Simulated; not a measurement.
# Two runs on V

System: V (1 atom in the cell).
Method of run 1: Kohn-Sham DFT of a periodic cell, PBEsol, built-in PAW, spin-polarised.

The structure derives from an entry of the Crystallography Open Database. Text and figures count atoms from 1; the logs count them from 0 in places.

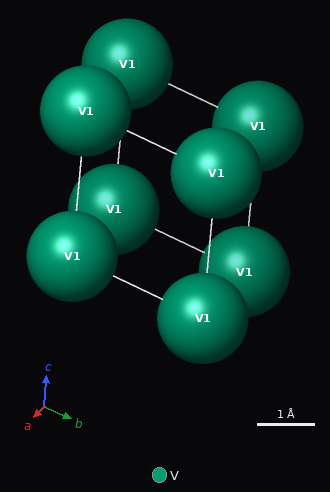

**Figure 1.** The structure as given in the input (spheres-only view of the cell of the calculation, seen slightly off an axis; atoms are numbered from 1 in the order of the input).

**Input file, run 1**
```yaml
crystal:
  lattice:
    - [-1.544637, 1.544637, 1.51435]
    - [1.544637, -1.544637, 1.51435]
    - [1.484063, 1.484063, -1.51435]
  atoms:
    - { symbol: V, position: [0.0, 0.0, 0.0], spin: 2.0 }
hamiltonian:
  xc: pbesol
  pseudopotentials: { kind: paw }
magnetization:
  spin_polarized: true
kpoints:
  mp_grid: { grid: [10, 10, 10] }
scf:
  occupations: { method: fermi_dirac, width: 0.05 }
output:
  forces: true
  stress: true
  eigenvalues: true
```

Launched with:
```bash
dft run input.yaml --threads 2 --pin off --max-ram 5632MiB --backend cpu --events-out ev --progress --plain --runs-dir out
```

Hardware: 2 threads of Arm Neoverse V1, 112 GiB of memory available, shared host.

**Output, shortened to warnings, some set-up lines, iterations and results (run 1)**
```
WARN: the starting moments were not kept: the SCF closed with an absolute magnetisation of 2.3e-6 μB, where they sum to 2 μB in size (1 site). That is at most 0.1 of that sum. Measured as dr2_m measures the in/out step, that magnetisation stands 2.4e-12 eV from none, at or under the dr2_threshold of 1.0e-7 eV: it is no larger than a step whose dr2_m would equal this threshold. The system may hold …
Basis set: ecut = 420 eV, 257 PW (Γ), exchange–correlation on 36×36×36 points (8 copies of the dense FFT grid, shifted against one another)
Symmetry: 8 space group operations
k-points: 171 of 1000
Initial density: superposition of atomic densities (chi_scale 0.1, normalization cell)
[...]
SCF iter   1: F=—  HF=-2886.563830 eV  |F-HF|=—  |Δ(HF+E_count)|=         —  Δρ=1.89e-1 (↑1.89e-1 ↓8.78e-2)  dr2=1.84e0  dr2_m=2.31e0  M=0.246 μB ∫|m|=0.246 μB  β_m=0.30  …
SCF iter   2: F=—  HF=-2885.223186 eV  |F-HF|=—  |Δ(HF+E_count)|=    1.34e0  Δρ=9.99e-2 (↑9.99e-2 ↓8.41e-2)  dr2=8.79e-2  dr2_m=1.06e0  M=0.279 μB ∫|m|=0.279 μB  β_m=0.45  …
SCF iter   3: F=—  HF=-2885.183151 eV  |F-HF|=—  |Δ(HF+E_count)|=   4.00e-2  Δρ=3.88e-2 (↑3.81e-2 ↓3.88e-2)  dr2=9.23e-4  dr2_m=1.88e-1  M=0.171 μB ∫|m|=0.171 μB  β_m=0.59  …
SCF iter   4: F=—  HF=-2885.258933 eV  |F-HF|=—  |Δ(HF+E_count)|=   7.58e-2  Δρ=3.24e-3 (↑3.24e-3 ↓3.11e-3)  dr2=1.35e-3  dr2_m=7.88e-4  M=0.062 μB ∫|m|=0.062 μB  β_m=0.75  …
SCF iter   5: F=—  HF=-2885.259480 eV  |F-HF|=—  |Δ(HF+E_count)|=   5.47e-4  Δρ=1.09e-3 (↑1.08e-3 ↓1.09e-3)  dr2=9.72e-6  dr2_m=1.45e-4  M=0.027 μB ∫|m|=0.027 μB  β_m=0.88  …
SCF iter   6: F=—  HF=-2885.259586 eV  |F-HF|=—  |Δ(HF+E_count)|=   1.06e-4  Δρ=7.63e-4 (↑7.63e-4 ↓4.19e-4)  dr2=3.55e-5  dr2_m=3.89e-5  M=0.011 μB ∫|m|=0.011 μB  β_m=0.94  …
SCF iter   7: F=—  HF=-2885.259614 eV  |F-HF|=—  |Δ(HF+E_count)|=   2.85e-5  Δρ=1.61e-4 (↑1.61e-4 ↓7.56e-5)  dr2=2.13e-6  dr2_m=1.46e-6  M=0.001 μB ∫|m|=0.001 μB  β_m=0.92  …
SCF iter   8: F=—  HF=-2885.259615 eV  |F-HF|=—  |Δ(HF+E_count)|=   1.29e-6  Δρ=2.57e-5 (↑2.57e-5 ↓8.44e-6)  dr2=1.30e-7  dr2_m=1.58e-8  M=-0.000 μB ∫|m|=0.000 μB  β_m=0.96  …
SCF iter   9: F=—  HF=-2885.259616 eV  |F-HF|=—  |Δ(HF+E_count)|=   1.72e-7  Δρ=4.70e-6 (↑2.54e-6 ↓4.70e-6)  dr2=2.75e-9  dr2_m=1.05e-9  M=-0.000 μB ∫|m|=0.000 μB  β_m=0.97  …
SCF iter  10: F=—  HF=-2885.259616 eV  |F-HF|=—  |Δ(HF+E_count)|=  7.18e-10  Δρ=7.24e-7 (↑7.24e-7 ↓4.63e-7)  dr2=1.05e-10  dr2_m=2.10e-11  M=-0.000 μB ∫|m|=0.000 μB  β_m=0.95 …
SCF iter  11: F=-2885.259616 eV  HF=-2885.259616 eV  |F-HF|=3.09e-11  |Δ(HF+E_count)|=  8.78e-11  Δρ=3.24e-7 (↑3.24e-7 ↓2.57e-7)  dr2=4.21e-11  dr2_m=6.00e-13  M=-0.000 μB …
SCF 1 converged in 11 iterations: F = -2885.259616 eV  dr2 = 4.21e-11
the search or the solves at the SCF's close seem to have found levels that the self-consistency loop had missed (the run counts 1). By its estimate they hold under 1e-12 electrons; where the run keeps them, the occupations were computed again with them
WARN: the starting moments were not kept: the SCF closed with an absolute magnetisation of 2.3e-6 μB, where they sum to 2 μB in size (1 site). That is at most 0.1 of that sum. Measured as dr2_m measures the in/out step, that magnetisation stands 2.4e-12 eV from none, at or under the dr2_threshold …
SCF converged after 11 iterations
Magnetization: -0.0000 μB (6.5000 up, 6.5000 down)
Absolute magnetization: 0.0000 μB (∫|ρ↑−ρ↓|, with the PAW one-centre terms)
Spin contamination: 0.0000 ħ² per cell (⟨S²⟩ above its minimum at these occupations)
Per-site moments (μB) at R_I (Å): [(-1.708694022831877e-6, 1.0675817099435954)]
Free energy (F): -2885.259616 eV
Harris-Foulkes:  -2885.259616 eV  (|F-HF|=3.09e-11)
Internal energy: -2885.245703 eV  (E = F + TS)
E sigma→0 (E₀):  -2885.252659 eV
Entropy (-TS):   -0.013913 eV (-13.913 meV/atom)
Fermi energy:    15.807974 eV
--- Per-component energies (eV) ---
  E_band       = -152.948223
  E_kinetic    = 335.230119
  E_local      = -915.546468  (includes V_loc(G=0)·N_el)
[...]
```

For run 2 the input was changed thus:
```diff
-    - [-1.544637, 1.544637, 1.51435]
-    - [1.544637, -1.544637, 1.51435]
-    - [1.484063, 1.484063, -1.51435]
+    - [-1.51435, 1.51435, 1.51435]
+    - [1.51435, -1.51435, 1.51435]
+    - [1.51435, 1.51435, -1.51435]
```

Predict how the results change.

With the same functional and potentials, run 2 lies 1.3 meV per atom lower. The SCF takes 10 iterations against 11. The irreducible k-points go from 171 to 47. The plane waves at Γ go from 257 to 249.

**Output, shortened to warnings, some set-up lines, iterations and results (run 2)**
```
WARN: the starting moments were not kept: the SCF closed with an absolute magnetisation of 2.3e-6 μB, where they sum to 2 μB in size (1 site). That is at most 0.1 of that sum. Measured as dr2_m measures the in/out step, that magnetisation stands 1.5e-12 eV from none, at or under the dr2_threshold of 1.0e-7 eV: it is no larger than a step whose dr2_m would equal this threshold. The system may hold …
Basis set: ecut = 420 eV, 249 PW (Γ), exchange–correlation on 36×36×36 points (8 copies of the dense FFT grid, shifted against one another)
Symmetry: 48 space group operations
k-points: 47 of 1000
Initial density: superposition of atomic densities (chi_scale 0.1, normalization cell)
[...]
SCF iter   1: F=—  HF=-2886.594396 eV  |F-HF|=—  |Δ(HF+E_count)|=         —  Δρ=1.91e-1 (↑1.91e-1 ↓8.93e-2)  dr2=1.85e0  dr2_m=2.37e0  M=0.222 μB ∫|m|=0.222 μB  β_m=0.30  …
SCF iter   2: F=—  HF=-2885.237810 eV  |F-HF|=—  |Δ(HF+E_count)|=    1.36e0  Δρ=1.01e-1 (↑1.01e-1 ↓8.52e-2)  dr2=9.04e-2  dr2_m=1.09e0  M=0.252 μB ∫|m|=0.252 μB  β_m=0.46  …
SCF iter   3: F=—  HF=-2885.189137 eV  |F-HF|=—  |Δ(HF+E_count)|=   4.87e-2  Δρ=3.96e-2 (↑3.91e-2 ↓3.96e-2)  dr2=7.27e-4  dr2_m=1.96e-1  M=0.127 μB ∫|m|=0.127 μB  β_m=0.60  …
SCF iter   4: F=—  HF=-2885.261148 eV  |F-HF|=—  |Δ(HF+E_count)|=   7.20e-2  Δρ=2.61e-3 (↑2.61e-3 ↓1.97e-3)  dr2=1.15e-3  dr2_m=2.07e-4  M=0.035 μB ∫|m|=0.035 μB  β_m=0.72  …
SCF iter   5: F=—  HF=-2885.260834 eV  |F-HF|=—  |Δ(HF+E_count)|=   3.14e-4  Δρ=1.27e-3 (↑9.81e-4 ↓1.27e-3)  dr2=4.30e-5  dr2_m=1.53e-4  M=0.019 μB ∫|m|=0.020 μB  β_m=0.86  …
SCF iter   6: F=—  HF=-2885.260920 eV  |F-HF|=—  |Δ(HF+E_count)|=   8.67e-5  Δρ=5.45e-4 (↑5.45e-4 ↓3.15e-4)  dr2=1.63e-5  dr2_m=2.09e-5  M=0.007 μB ∫|m|=0.007 μB  β_m=0.93  …
SCF iter   7: F=—  HF=-2885.260933 eV  |F-HF|=—  |Δ(HF+E_count)|=   1.26e-5  Δρ=4.40e-5 (↑4.40e-5 ↓1.94e-5)  dr2=2.09e-7  dr2_m=9.77e-8  M=0.000 μB ∫|m|=0.000 μB  β_m=0.91  …
SCF iter   8: F=—  HF=-2885.260933 eV  |F-HF|=—  |Δ(HF+E_count)|=   4.82e-7  Δρ=1.27e-5 (↑9.55e-6 ↓1.27e-5)  dr2=5.54e-8  dr2_m=2.63e-9  M=-0.000 μB ∫|m|=0.000 μB  β_m=0.96  …
SCF iter   9: F=—  HF=-2885.260933 eV  |F-HF|=—  |Δ(HF+E_count)|=   3.98e-8  Δρ=1.65e-6 (↑1.22e-6 ↓1.65e-6)  dr2=9.40e-10  dr2_m=2.70e-11  M=-0.000 μB ∫|m|=0.000 μB  β_m=0.98 …
SCF iter  10: F=-2885.260933 eV  HF=-2885.260933 eV  |F-HF|=3.68e-11  |Δ(HF+E_count)|=  1.90e-10  Δρ=3.36e-7 (↑3.04e-7 ↓3.36e-7)  dr2=4.97e-11  dr2_m=1.01e-12  M=-0.000 μB …
SCF 1 converged in 10 iterations: F = -2885.260933 eV  dr2 = 4.97e-11
WARN: the starting moments were not kept: the SCF closed with an absolute magnetisation of 2.3e-6 μB, where they sum to 2 μB in size (1 site). That is at most 0.1 of that sum. Measured as dr2_m measures the in/out step, that magnetisation stands 1.5e-12 eV from none, at or under the dr2_threshold …
SCF converged after 10 iterations
Magnetization: -0.0000 μB (6.5000 up, 6.5000 down)
Absolute magnetization: 0.0000 μB (∫|ρ↑−ρ↓|, with the PAW one-centre terms)
Spin contamination: 0.0000 ħ² per cell (⟨S²⟩ above its minimum at these occupations)
Per-site moments (μB) at R_I (Å): [(-1.4896275691402005e-6, 1.081959095432296)]
Free energy (F): -2885.260933 eV
Harris-Foulkes:  -2885.260933 eV  (|F-HF|=3.68e-11)
Internal energy: -2885.247169 eV  (E = F + TS)
E sigma→0 (E₀):  -2885.254051 eV
Entropy (-TS):   -0.013765 eV (-13.765 meV/atom)
Fermi energy:    15.790566 eV
--- Per-component energies (eV) ---
  E_band       = -153.205856
  E_kinetic    = 335.149230
  E_local      = -915.054606  (includes V_loc(G=0)·N_el)
  E_nonlocal   = -44.395263
  E_hartree    = 416.067988
  E_xc         = -129.164801
  E_vxc        = -164.436691  (∫ρ·V_xc dr)
  E_paw        = -1085.949842  (= ΣΔE_a)
  E_vpaw       = -196.604467  (= ΣTr[D̂ρ^β])
[...]
```

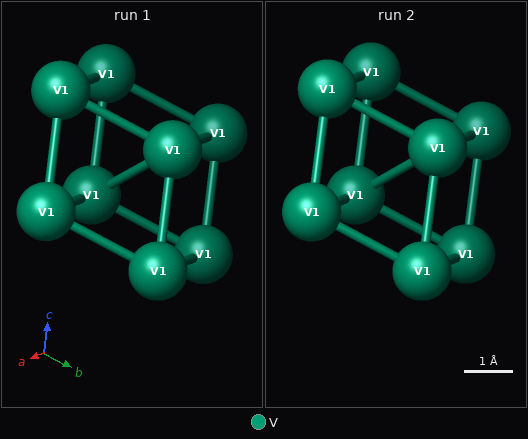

**Figure 2.** The two input geometries at one scale (ball-and-stick view of the cell of the calculation, seen slightly off an axis). The atoms keep their places relative to the cell (all moves are under 0.005 Å). The drawn cell changes at constant volume: a = b 2.658 → 2.623 Å (−1.3 %), c 2.588 → 2.623 Å (+1.3 %), γ 110.5° → 109.5°. Among the contacts that change: V1–V1 2.658 → 2.623 Å.

**The two runs side by side**

| quantity | run 1 | run 2 |
| --- | --- | --- |
| outcome | converged | converged |
| free energy per atom (eV) | −2885.2596 | −2885.2609 |
| energy per atom, smearing taken to zero (eV) | −2885.2527 | −2885.2541 |
| gap on the mesh (eV) | 0.00 | 0.00 |
| net moment of the cell (μB) | 0.00 | 0.00 |
| absolute moment of the cell (μB) | 0.00 | 0.00 |
| pressure (GPa) | −11.51 | −11.37 |
| volume per atom (Å³) | 13.89 | 13.89 |
| largest force (eV/Å) | 0.000 | 0.000 |
| SCF iterations | 11 | 10 |
| irreducible k-points | 171 | 47 |
| plane waves at Γ | 257 | 249 |
| wall time (shared host) | 4 s | 1.2 s |

For both runs: Warnings: some starting moments were not kept. For run 1: The cell is under a tension of 11.5 GPa at this level, so it is not at its equilibrium volume. For run 2: The cell is under a tension of 11.4 GPa at this level, so it is not at its equilibrium volume.
